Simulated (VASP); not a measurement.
# Cu2O (Cuprite): structure and properties in VASP, part 6 of 7

What structure and properties does PBEsol give Cu2O (Cuprite), and how near are they to the measured ones? The start is a cell from a database of measured crystal structures.

VASP 6.6.1, plane waves and PAW; the level of theory is named at each step.

So far. Step 9 (Field gradients at the nuclei (PBEsol)): The largest gradient, -73.70 V/Å², sits on Cu1 and like sites; times the quadrupole moment of a nucleus that has one, it gives the coupling that NMR and NQR see. Step 10 (Core levels (PBEsol)): Atoms of one element give levels within 0.1 eV of each other. The relaxed cell has a = 4.233 Å (conventional setting).

### 11. A semilocal run for the hybrid's start

Level of this step: PBEsol; plane waves and PAW (Cu, O) (VASP).

A hybrid converges badly from random orbitals, so a cheap semilocal run writes a WAVECAR on the same mesh first.

INCAR

```
SYSTEM = Cu2O
PREC = Accurate
ENCUT = 520
EDIFF = 1E-05
NELM = 100
ISMEAR = 0
SIGMA = 0.05
LREAL = .FALSE.
ALGO = Normal
GGA = PS
NBANDS = 34
LASPH = .TRUE.
LORBIT = 11
LWAVE = .TRUE.
LCHARG = .FALSE.
KPAR = 2
NCORE = 2
```

POSCAR

```
Cu2O
1.0
    4.2328119204      0.0000000000      0.0000000000
    0.0000000000      4.2328119204      0.0000000000
    0.0000000000      0.0000000000      4.2328119204
Cu O
4 2
Direct
    0.2500000000      0.2500000000      0.2500000000
    0.2500000000      0.7500000000      0.7500000000
    0.7500000000      0.7500000000      0.2500000000
    0.7500000000      0.2500000000      0.7500000000
    0.0000000000      0.0000000000      0.0000000000
    0.5000000000      0.5000000000      0.5000000000
```

KPOINTS

```
Automatic mesh
0
Gamma
3 3 3
0 0 0
```

Potentials, in the order of the species: Cu and O (PBE family, release 64).

Run with:

```
> mpirun -np 4 vasp_std
```

What it wrote:

```text
[banner, memory and clock lines left out]
running    4 mpi-ranks, on    1 nodes
 distrk:  each k-point on    2 cores,    2 groups
 distr:  one band on    2 cores,    1 groups

 POSCAR found type information on POSCAR CuO
 POSCAR found :  2 types and       6 ions
 [... a notice as in an earlier step ...]

 LDA part: xc-table for (Slater+PW92), standard interpolation
 POSCAR, INCAR and KPOINTS ok, starting setup
 FFT: planning ... GRIDC
 FFT: planning ... GRID_SOFT
 FFT: planning ... GRID
 WAVECAR not read
 entering main loop
       N       E                     dE             d eps       ncg     rms          rms(c)
DAV:   1     0.524786543980E+03    0.52479E+03   -0.25135E+04   272   0.257E+03
DAV:   2     0.548605969794E+02   -0.46993E+03   -0.45615E+03   272   0.469E+02
DAV:   3    -0.306559914665E+02   -0.85517E+02   -0.82991E+02   378   0.220E+02
DAV:   4    -0.361991764172E+02   -0.55432E+01   -0.54638E+01   410   0.646E+01
DAV:   5    -0.362652261525E+02   -0.66050E-01   -0.65932E-01   390   0.839E+00    0.196E+01
DAV:   6    -0.340017187660E+02    0.22635E+01   -0.74711E+01   348   0.161E+02    0.137E+01
DAV:   7    -0.298643497712E+02    0.41374E+01   -0.17089E+01   346   0.101E+02    0.325E+00
DAV:   8    -0.299662750755E+02   -0.10193E+00   -0.21483E+00   374   0.990E+00    0.156E+00
DAV:   9    -0.299402917936E+02    0.25983E-01   -0.12672E-01   382   0.484E+00    0.873E-01
DAV:  10    -0.299284081044E+02    0.11884E-01   -0.69066E-02   380   0.489E+00    0.285E-01
DAV:  11    -0.299270364137E+02    0.13717E-02   -0.77999E-03   388   0.114E+00    0.701E-02
DAV:  12    -0.299269737433E+02    0.62670E-04   -0.86346E-04   342   0.298E-01    0.373E-02
DAV:  13    -0.299269674894E+02    0.62539E-05   -0.27475E-04   362   0.231E-01    0.162E-02
DAV:  14    -0.299269629032E+02    0.45862E-05   -0.24954E-05   190   0.118E-01
   1 F= -.29926963E+02 E0= -.29926963E+02  d E =-.201565E-10
 writing wavefunctions
```

Run time: 4.8 s. Hardware: 4 MPI ranks of Intel Xeon 6975P-C (Granite Rapids), shared host; peak memory 0.59 GiB.

Parts of OUTCAR (step 11):

```text
   k-points           NKPTS =      4   k-points in BZ     NKDIM =      4   number of bands    NBANDS=     34

   NELECT =      56.0000    total number of electrons

 E-fermi :   5.0562

 k-point     1 :       0.0000    0.0000    0.0000
  band No.  band energies     occupation
    ...
     24       3.2200      2.00000
     25       3.2200      2.00000
     26       4.8391      2.00000
     27       4.8391      2.00000
     28       4.8391      2.00000
     29       5.3883      0.00000
     30       5.9391      0.00000
     31       5.9391      0.00000
     32      12.8537      0.00000
     33      12.8537      0.00000
    ...

  Total        0.1680822      0.1680822      0.1680822      0.0000000     -0.0000000     -0.0000000
  in kB        3.5509576      3.5509576      3.5509576      0.0000000     -0.0000000     -0.0000000
  external PRESSURE =       3.5509576 kB  Pullay stress =       0.0000000 kB

 POSITION                                       TOTAL-FORCE (eV/Angst)
 -----------------------------------------------------------------------------------
      1.05820      1.05820      1.05820        -0.000000      0.000000     -0.000000
      1.05820      3.17461      3.17461        -0.000000      0.000000     -0.000000
      3.17461      3.17461      1.05820         0.000000     -0.000000      0.000000
      3.17461      1.05820      3.17461        -0.000000      0.000000      0.000000
      0.00000      0.00000      0.00000         0.000000     -0.000000     -0.000000
      2.11641      2.11641      2.11641         0.000000     -0.000000     -0.000000
 -----------------------------------------------------------------------------------
    total drift:                               -0.000000      0.000000      0.000000

  FREE ENERGIE OF THE ION-ELECTRON SYSTEM (eV)
  ---------------------------------------------------
  free  energy   TOTEN  =       -29.9269629032 eV

  energy  without entropy=      -29.9269629032  energy(sigma->0) =      -29.92696290

[... 7 parts as in an earlier step ...]

[... 7 further parts left out ...]
```

Numbers from this step:

```yaml
scf_cycles: 14
irreducible_k_points: 4
free_energy_toten: -29.93 eV
fermi_energy: 5.056 eV
pressure: 0.3551 GPa
gap_on_the_k_mesh: 0.5492 eV
least_direct_gap_on_the_k_mesh: 0.5492 eV
```

The run ends at a pressure of 0.36 GPa.

### 12. Band structure (HSE06)

This step: HSE06; plane waves and PAW (Cu, O) (VASP 6.6.1).

HSE06 mixes in a quarter of exact exchange at short range, at far higher cost; in semiconductors this cures much of the gap error, while metals seldom gain.

INCAR

```
SYSTEM = Cu2O
PREC = Accurate
ENCUT = 520
EDIFF = 1E-06
NELM = 100
ISMEAR = 0
SIGMA = 0.05
LREAL = .FALSE.
ALGO = Normal
LHFCALC = .TRUE.
AEXX = 0.25
GGA = PE
HFSCREEN = 0.2
LASPH = .TRUE.
NBANDS = 34
PRECFOCK = Fast
LORBIT = 11
LWAVE = .FALSE.
LCHARG = .FALSE.
KPAR = 2
```

POSCAR is that of step 11.

KPOINTS is that of step 11.

KPOINTS_OPT

```
Line mode
6
Line-mode
Reciprocal
  0.00000000   0.00000000   0.00000000 GAMMA
  0.00000000   0.50000000   0.00000000 X

  0.00000000   0.50000000   0.00000000 X
  0.50000000   0.50000000   0.00000000 M

  0.50000000   0.50000000   0.00000000 M
  0.00000000   0.00000000   0.00000000 GAMMA

  0.00000000   0.00000000   0.00000000 GAMMA
  0.50000000   0.50000000   0.50000000 R

  0.50000000   0.50000000   0.50000000 R
  0.00000000   0.50000000   0.00000000 X

  0.50000000   0.50000000   0.00000000 M
  0.50000000   0.50000000   0.50000000 R
```

The run starts from files that an earlier step left in the folder.

Run with:

```
> mpirun -np 4 vasp_std
```

What it wrote:

```text
[banner, memory and clock lines left out]
running    4 mpi-ranks, on    1 nodes
 distrk:  each k-point on    2 cores,    2 groups
 distr:  one band on    1 cores,    2 groups

 POSCAR found type information on POSCAR CuO
 POSCAR found :  2 types and       6 ions
 LDA part: xc-table for (Slater+PW92), standard interpolation
 found WAVECAR, reading the header
 POSCAR, INCAR and KPOINTS ok, starting setup
 FFT: planning ... GRIDC
 FFT: planning ... GRID_SOFT
 FFT: planning ... GRID
 reading WAVECAR
 the WAVECAR file was read successfully
 initial charge from wavefunction
 entering main loop
       N       E                     dE             d eps       ncg     rms          rms(c)
DAV:   1    -0.321044205471E+02   -0.32104E+02   -0.37758E+00   368   0.430E+01    0.473E+00
DAV:   2    -0.315981343566E+02    0.50629E+00   -0.27679E+00   350   0.355E+01    0.698E-01
DAV:   3    -0.316653349642E+02   -0.67201E-01   -0.13014E-01   416   0.467E+00    0.706E-01
DAV:   4    -0.316590448314E+02    0.62901E-02   -0.62363E-02   370   0.521E+00    0.346E-01
DAV:   5    -0.316589339283E+02    0.11090E-03   -0.38493E-03   372   0.118E+00    0.186E-01
DAV:   6    -0.316588717002E+02    0.62228E-04   -0.18678E-03   412   0.693E-01    0.963E-02
DAV:   7    -0.316588187366E+02    0.52964E-04   -0.23277E-04   362   0.327E-01    0.559E-02
DAV:   8    -0.316588014868E+02    0.17250E-04   -0.74065E-05   412   0.106E-01    0.355E-02
DAV:   9    -0.316587989825E+02    0.25042E-05   -0.13736E-05   340   0.597E-02    0.224E-02
DAV:  10    -0.316587971873E+02    0.17952E-05   -0.14696E-06   186   0.192E-02    0.132E-02
DAV:  11    -0.316587969550E+02    0.23229E-06   -0.31227E-06   212   0.226E-02
   1 F= -.31658797E+02 E0= -.31658797E+02  d E =-.599071E-19
 Start KPOINTS_OPT (optional k-point list driver)
k-point batch [1-4\36]
       N       E                     dE             ncg
DAV:   1     0.236916864593E+04    0.86827E+03      272
DAV:   2     0.206240305856E+03   -0.21629E+04      272
DAV:   3    -0.152061189912E+03   -0.35830E+03      366
DAV:   4    -0.187037084718E+03   -0.34976E+02      394
DAV:   5    -0.188056644589E+03   -0.10196E+01      414
DAV:   6    -0.188070608258E+03   -0.13964E-01      416
DAV:   7    -0.188070981622E+03   -0.37336E-03      424
DAV:   8    -0.188070992054E+03   -0.10432E-04      280
DAV:   9    -0.188070992227E+03   -0.17246E-06      240
[...]
k-point batch [33-36\36]
       N       E                     dE             ncg
DAV:   1     0.237963324481E+04   -0.53767E+04      272
DAV:   2     0.175779000352E+03   -0.22039E+04      272
DAV:   3    -0.161412563049E+03   -0.33719E+03      364
DAV:   4    -0.195422862964E+03   -0.34010E+02      386
DAV:   5    -0.196498042917E+03   -0.10752E+01      358
DAV:   6    -0.196513243394E+03   -0.15200E-01      358
DAV:   7    -0.196513571289E+03   -0.32789E-03      342
DAV:   8    -0.196513582408E+03   -0.11119E-04      286
DAV:   9    -0.196513582891E+03   -0.48285E-06      222
```

Run time: 5.9 min. Hardware: 4 MPI ranks; peak memory 1.1 GiB.

From OUTCAR (step 12):

```text
   k-points           NKPTS =      4   k-points in BZ     NKDIM =     27   number of bands    NBANDS=     34

   NELECT =      56.0000    total number of electrons

  exchange ACFDT corr.  =         0.00000000  see jH, gK, PRB 81, 115126

 E-fermi :   4.2854

 k-point     1 :       0.0000    0.0000    0.0000
  band No.  band energies     occupation
    ...
     24       1.6593      2.00000
     25       1.6593      2.00000
     26       3.9751      2.00000
     27       3.9751      2.00000
     28       3.9752      2.00000
     29       6.0846      0.00000
     30       6.4380      0.00000
     31       6.4380      0.00000
     32      14.2135      0.00000
     33      14.2135      0.00000
    ...

 POSITION                                       TOTAL-FORCE (eV/Angst)
 -----------------------------------------------------------------------------------
      1.05820      1.05820      1.05820         0.000000     -0.000000     -0.000000
      1.05820      3.17461      3.17461         0.000000     -0.000000      0.000000
      3.17461      3.17461      1.05820         0.000000      0.000000     -0.000000
      3.17461      1.05820      3.17461         0.000000     -0.000000      0.000000
      0.00000      0.00000      0.00000        -0.000000     -0.000000     -0.000000
      2.11641      2.11641      2.11641        -0.000000     -0.000000      0.000000
 -----------------------------------------------------------------------------------
    total drift:                               -0.000032      0.000047     -0.000020

  FREE ENERGIE OF THE ION-ELECTRON SYSTEM (eV)
  ---------------------------------------------------
  free  energy   TOTEN  =       -31.6587969550 eV

  energy  without entropy=      -31.6587969550  energy(sigma->0) =      -31.65879696

[... 8 parts as in an earlier step ...]

[... 6 further parts left out ...]
```

The k-mesh is coarse for exact exchange; levels may shift by about 0.1 eV on a finer one.

Numbers from this step:

* SCF cycles: 11
* free energy (TOTEN): -31.66 eV
* Fermi energy: 4.285 eV
* least gap on mesh and path: 2.109 eV
* least direct gap on mesh and path: 2.109 eV

Electronic bands along the path, in eV, zero at the valence-band top; v1 is the highest filled band, c1 the lowest empty one:

| point | v4 | v3 | v2 | v1 | c1 | c2 | c3 | c4 |
| --- | --- | --- | --- | --- | --- | --- | --- | --- |
| Γ | -2.32 | 0.00 | 0.00 | 0.00 | 2.11 | 2.46 | 2.46 | 10.24 |
| X | -1.77 | -1.77 | -0.33 | -0.33 | 3.91 | 3.91 | 5.67 | 5.67 |
| M | -1.79 | -1.79 | -0.71 | -0.71 | 3.41 | 3.41 | 5.58 | 5.58 |
| Γ | -2.32 | 0.00 | 0.00 | 0.00 | 2.11 | 2.46 | 2.46 | 10.24 |
| R | -0.92 | -0.78 | -0.78 | -0.78 | 3.83 | 3.83 | 3.83 | 6.91 |
| X | -1.77 | -1.77 | -0.33 | -0.33 | 3.91 | 3.91 | 5.67 | 5.67 |
| jump to M | -1.79 | -1.79 | -0.71 | -0.71 | 3.41 | 3.41 | 5.58 | 5.58 |
| R | -0.92 | -0.78 | -0.78 | -0.78 | 3.83 | 3.83 | 3.83 | 6.91 |

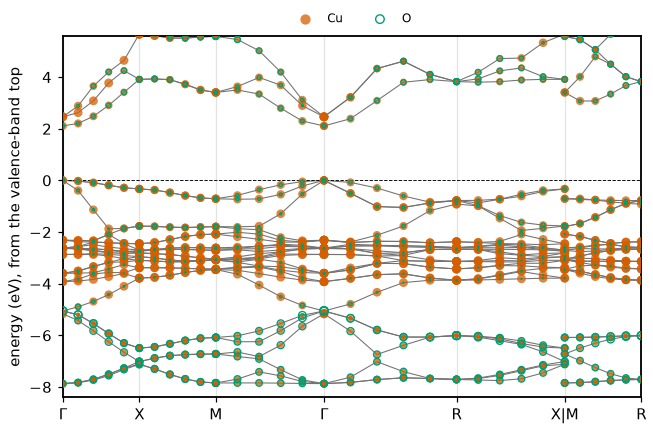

Electronic bands along the path; dots are coloured as in the legend, and their area grows with the weight.

The gap moves by +1.56 eV against PBEsol, which ran on another mesh.

(Continued in part 7 of 7.)

[Lines on the potential files, build, host, timing and source positions are cut from VASP's logs without a mark.]

[Logs are printed without paths, hosts, clocks, repeated set-up lines and the standing remarks that a program may print on its own settings, such as how far it seeks lower states.]

[Hosts, paths, dates, database ids (printed as entryN), source tags and the programs' standing remarks are cut or masked in the printed files.]

[A measured line is paired with the nearest computed mode of its activity, which favours agreement.]

[In band tables of VASP the shares of atoms and orbitals are scaled to a sum of 1 inside the atoms' spheres.]
